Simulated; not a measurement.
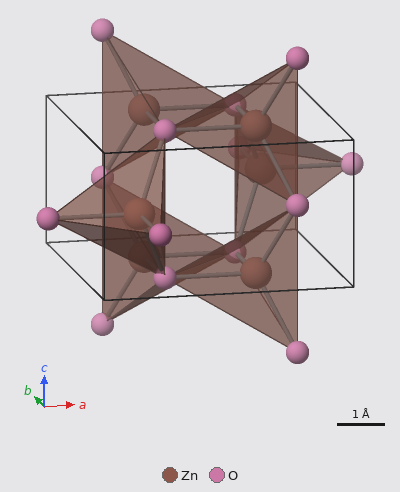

**Figure 1.** The structure (polyhedral view of the cell of the calculation, seen slightly off an axis; polyhedra are completed across the faces of the cell).

ZnO: single-point calculation

ZnO (8 atoms in the cell), computed with DFT PBE, scalar-relativistic, plane waves, PAW, PAW set soft_1, no spin polarisation.

The structure derives from a Materials Project entry.

The input
```yaml
crystal:
  lattice:
    - [5.51757007, 0.0, 0.0]
    - [0.0, 5.51757007, 0.0]
    - [0.0, 0.0, 3.25877877]
  atoms:
    - { symbol: Zn, position: [0.18197284, 0.18197284, 0.5] }
    - { symbol: Zn, position: [0.81802716, 0.81802716, 0.5] }
    - { symbol: Zn, position: [0.68197284, 0.31802716, 0.0] }
    - { symbol: Zn, position: [0.31802716, 0.68197284, 0.0] }
    - { symbol: O, position: [0.81724723, 0.18275277, 0.5] }
    - { symbol: O, position: [0.18275277, 0.81724723, 0.5] }
    - { symbol: O, position: [0.68275277, 0.68275277, 0.0] }
    - { symbol: O, position: [0.31724723, 0.31724723, 0.0] }
basis:
  ecutwfc: 420
kpoints:
  mp_grid: { grid: [4, 4, 6] }
hamiltonian:
  xc: pbe
  pseudopotentials: { kind: paw, paw: { folder: soft_1 } }
scf:
  occupations: { method: gaussian, width: 0.1 }
output:
  forces: true
  stress: true
  eigenvalues: true
```

Run on 4 threads of Arm Neoverse N1, 98 GiB of memory available, shared host.

Launch command:
```bash
dft run input.yaml --threads 4 --pin off --max-ram 8192MiB --backend cpu --events-out ev --progress --plain --runs-dir out
```

What the program printed
```
Engine: dft, aarch64-unknown-linux-gnu
Pseudopotentials: kind: paw
Pseudopotential: Zn, paw, valence charge 12, recommended cutoff 420 eV (normal), [file]
Pseudopotential: O, paw, valence charge 6, recommended cutoff 420 eV (normal), [file]
Functional definition: PBE
  parameter kappa = 0.804
  parameter beta = 0.06672455060314922
  exchange = pbe_x(kappa = kappa, mu = beta*pi^2/3)
  correlation = pbe_c(beta = beta)
Crystal: 8 atoms, lattice volume = 99.209 Å³
Basis set: ecut = 420 eV, 1967 PW (Γ), exchange–correlation on 80×80×48 points (8 copies of the dense FFT grid, shifted against one another)
Bands: 44, of which v1, the nominal top of the filled ones, is band 36 counted from 1 (35 counted from 0)
Symmetry: 16 space group operations
Space group: P42/mnm (ITA 136), of the structure as read, at distance tolerance 4.6e-5 Å
k-points: 24 of 96
Non-local potential: Zn, projectors of the file, l = 0: 2, l = 1: 2, l = 2: 3, l = 3: 1
Non-local potential: O, projectors of the file, l = 0: 2, l = 1: 2, l = 2: 1
PAW form: soft (Blöchl's): semilocal exchange-correlation on the pseudo side does not see the compensation charge
PAW one-centre angular grid: Zn, 590 points (default); XC on 64 Gauss nodes
PAW one-centre angular grid: O, 110 points (default); XC on 64 Gauss nodes
Initial density: superposition of atomic densities (chi_scale 0.1, normalization cell, long waves kept (reshape's long-wave potential 0.00 eV rms))
Initial wavefunctions: pseudopotential atomic-orbital guess
Functional: x = pbe(κ = 0.804, μ = 0.2195149727645171), c = pbe(β = 0.06672455060314922)
SCF iter   1: F=—  HF=-15549.053091 eV  |F-HF|=—  |Δ(HF+E_count)|=         —  Δρ=1.07e-1  dr2=6.15e0  ethr=3.10e-3  ⟨swp⟩=6.2  Hψ=4793  notcnv=0  defer=5
preconditioner: auto → Resta (q_TF=auto, 2.586 Å⁻¹)  ε∞=6.2  [insulator: Δε(μ)=1.375 eV  Ē_g=13.815 eV  σ=0.100 eV  W_gap=1.00  n_scr=38 (ndim 8)  ℏωp=31.6 eV  f_vac=0.004  D(μ)=0.00/eV (n_scr^D=0)  ε∞_Penn≈6.2]
SCF iter   2: F=—  HF=-15547.368833 eV  |F-HF|=—  |Δ(HF+E_count)|=    1.68e0  Δρ=2.28e-2  dr2=4.63e-1  ethr=3.10e-3  ⟨swp⟩=2.6  Hψ=2209  notcnv=0  defer=65
SCF iter   3: F=—  HF=-15547.161013 eV  |F-HF|=—  |Δ(HF+E_count)|=   2.08e-1  Δρ=1.77e-2  dr2=2.96e-1  ethr=6.43e-4  ⟨swp⟩=2.0  Hψ=2139  notcnv=0  defer=65
SCF iter   4: F=—  HF=-15547.144493 eV  |F-HF|=—  |Δ(HF+E_count)|=   1.65e-2  Δρ=7.66e-3  dr2=3.75e-2  ethr=4.12e-4  ⟨swp⟩=2.0  Hψ=1884  notcnv=0  defer=65
SCF iter   5: F=—  HF=-15547.162829 eV  |F-HF|=—  |Δ(HF+E_count)|=   1.83e-2  Δρ=1.92e-3  dr2=4.29e-3  ethr=5.21e-5  ⟨swp⟩=2.0  Hψ=2088  notcnv=0  defer=64
automatic band count: iteration 5 solves 43 bands in place of 44: the levels show a gap, and the empty bands left out lie too high to hold charge; the band table lists the bands solved (type scf.n_extra_bands for more)
SCF iter   6: F=—  HF=-15547.163713 eV  |F-HF|=—  |Δ(HF+E_count)|=   8.84e-4  Δρ=7.74e-4  dr2=4.20e-4  ethr=5.96e-6  ⟨swp⟩=2.0  Hψ=1713  notcnv=0  defer=40
automatic band count: iteration 6 solves 42 bands in place of 43: the levels show a gap, and the empty bands left out lie too high to hold charge; the band table lists the bands solved (type scf.n_extra_bands for more)
SCF iter   7: F=—  HF=-15547.164153 eV  |F-HF|=—  |Δ(HF+E_count)|=   4.40e-4  Δρ=2.06e-4  dr2=2.18e-5  ethr=5.83e-7  ⟨swp⟩=2.0  Hψ=1699  notcnv=0  defer=40
SCF iter   8: F=—  HF=-15547.164061 eV  |F-HF|=—  |Δ(HF+E_count)|=   9.14e-5  Δρ=2.91e-5  dr2=1.20e-6  ethr=3.03e-8  ⟨swp⟩=2.0  Hψ=1730  notcnv=0  defer=40
SCF iter   9: F=-15547.164063 eV  HF=-15547.164063 eV  |F-HF|=5.34e-8  |Δ(HF+E_count)|=   1.98e-6  Δρ=5.82e-6  dr2=6.69e-8  ethr=1.39e-10  ⟨swp⟩=8.6  Hψ=5395  notcnv=0
SCF 1 converged in 9 iterations: F = -15547.164063 eV  dr2 = 6.69e-8
  greatest PAW one-centre occupation: 0.988 electrons in one spin orbital (limit 2), on the Zn atom at site 1 (counted from 0), in its partial waves of l = 2
```

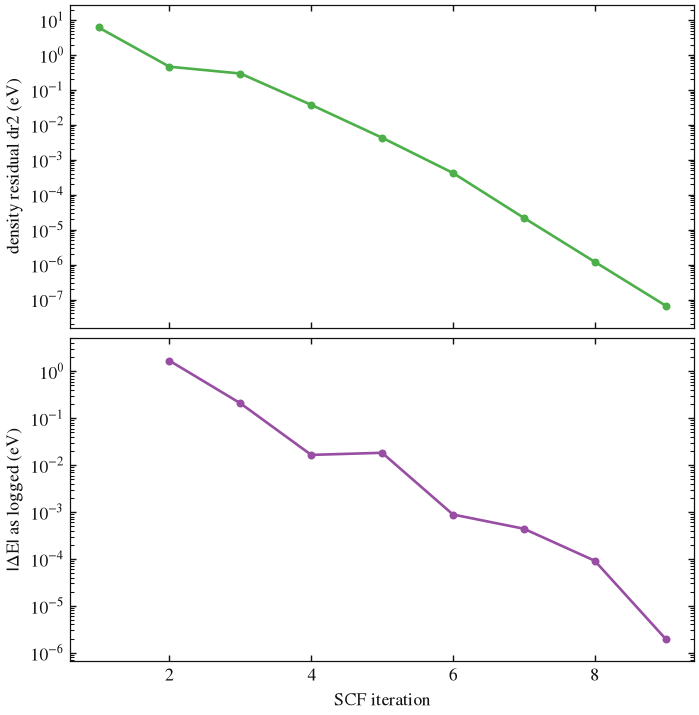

**Figure 2.** Convergence of the self-consistent field: density residual dr2 and size of the energy change against the SCF iteration. The residual falls at every step.

```
SCF converged after 9 iterations
Free energy (F): -15547.164063 eV
Harris-Foulkes:  -15547.164063 eV  (|F-HF|=5.34e-8)
Internal energy: -15547.164063 eV  (E = F + TS)
E sigma→0 (E₀):  -15547.164063 eV
Fermi energy:    7.144445 eV
--- Per-component energies (eV) ---
  E_band       = 92.205304
  E_kinetic    = 1260.841423
  E_local      = -9199.024690  (includes V_loc(G=0)·N_el)
  E_nonlocal   = 3511.837250
  E_hartree    = 3477.071789
  E_xc         = -596.878823
  E_vxc        = -565.399190  (∫ρ·V_xc dr)
  E_paw        = -8252.653422  (= ΣΔE_a)
  E_vpaw       = -1870.194448  (= ΣTr[D̂ρ^β])
  E_aug_tail   = 0.002039  (compensation charges beyond the density's cutoff)
  E_ewald      = -5748.359631
  E_smearing   = -0.000000  (= −TS)
  E_closure    = -0.000000  (closes the sum)
  Σ components = -15547.164063   (vs F -15547.164063, Δ=0.00e0)
--- Forces (eV/Å), atoms counted from 1 ---
  atom   1  Zn     0.02218533     0.02218533     0.00000000
  atom   2  Zn    -0.02218533    -0.02218533     0.00000000
  atom   3  Zn     0.02218533    -0.02218533     0.00000000
  atom   4  Zn    -0.02218533     0.02218533     0.00000000
  atom   5  O     -0.00431395     0.00431395     0.00000000
  atom   6  O      0.00431395    -0.00431395     0.00000000
  atom   7  O      0.00431395     0.00431395     0.00000000
  atom   8  O     -0.00431395    -0.00431395     0.00000000
  max |Σ_I F_I| component: 1.21e-17 eV/Å
--- Stress (GPa, compression-positive) ---
        5.001558       0.000000       0.000000
        0.000000       5.001558       0.000000
        0.000000       0.000000       5.212167
  P = ⅓ Tr σ = 5.0718 GPa (50.718 kbar)
--- Band table (eV; the first three rows and the last of 24) ---
  k-point 0: bands = ["-11.3835", "-10.6541", "-10.6541", "-10.5544", "0.4132", "0.6317", "0.7525", "1.0267", "1.0267", "1.1942", "1.1942", "1.2994", "1.6466", "1.7760", "1.7760", "1.9449", "1.9897", "2.0126", "2.1169", "2.3146", "2.3146", "2.3757", "2.5055", "2.5285", "2.5285", "3.1100", "3.3152", "3.3152", "4.3725", "5.5667", "5.8641", "5.8641", "6.2564", "6.5588", "6.5588", "6.7401", "7.5488", "12.0123", "12.0123", "13.6683", "14.1156", "15.3578"]
  k-point 1: bands = ["-11.2737", "-10.5996", "-10.5996", "-10.5512", "0.6105", "0.6773", "0.7900", "1.1176", "1.1176", "1.1967", "1.1967", "1.3332", "1.7105", "1.7614", "1.8126", "1.8126", "1.9957", "1.9981", "2.0751", "2.2203", "2.3063", "2.3063", "2.5288", "2.5288", "3.0783", "3.1024", "3.3618", "3.3618", "3.6911", "5.2195", "5.3310", "5.3310", "5.7936", "6.1283", "6.3780", "6.3780", "8.7818", "12.7410", "12.7410", "14.1601", "14.5114", "15.1123"]
  k-point 2: bands = ["-11.0072", "-10.5845", "-10.4881", "-10.4881", "0.5262", "1.0775", "1.0775", "1.0985", "1.1030", "1.3982", "1.4296", "1.4296", "1.5327", "1.7970", "2.0136", "2.0352", "2.0352", "2.1010", "2.1289", "2.1301", "2.2994", "2.2994", "2.4597", "2.4597", "2.5502", "3.2047", "3.2047", "3.2188", "4.0018", "4.2020", "4.7610", "4.7610", "4.7950", "5.7004", "5.8835", "5.8835", "10.5926", "14.1438", "14.1439", "14.2906", "14.3708", "14.6886"]
  k-point 23: bands = ["-10.6976", "-10.6976", "-10.4513", "-10.4513", "0.5909", "0.5909", "0.7243", "0.7243", "1.3051", "1.3051", "1.4130", "1.4130", "1.4777", "1.4777", "1.5329", "1.5329", "2.3264", "2.3264", "2.3491", "2.3491", "2.4253", "2.4253", "2.5506", "2.5506", "2.8244", "2.8244", "3.1865", "3.1865", "4.6203", "4.6203", "5.3298", "5.3298", "5.3835", "5.3835", "5.4105", "5.4105", "12.2934", "12.2934", "12.7265", "12.7265", "14.6594", "14.6594"]
```

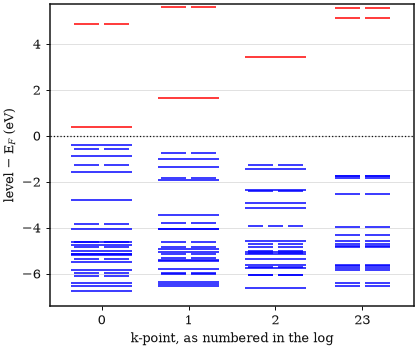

**Figure 3.** Kohn–Sham levels near the Fermi level (dotted) at the few k-points that the log prints; levels within 0.02 eV of each other stand side by side. Among these points the highest filled and lowest empty levels are 0.81 eV apart, which is the gap on the mesh.

Results in brief

```csv
quantity,value
outcome,converged
space group (tolerance 0.01 Å),P4₂/mnm (136)
electrons treated,72
free energy,−15547.1641 eV
Fermi energy,7.144 eV
gap on the k-point mesh,0.81 eV
pressure,5.07 GPa
largest force (length of the vector),0.031 eV/Å
wall time,4.5 s (CPU time 16 s)
peak memory,0.45 GiB
```

Remarks

The cell is under a pressure of 5.1 GPa at this level, so it is not at its equilibrium volume.
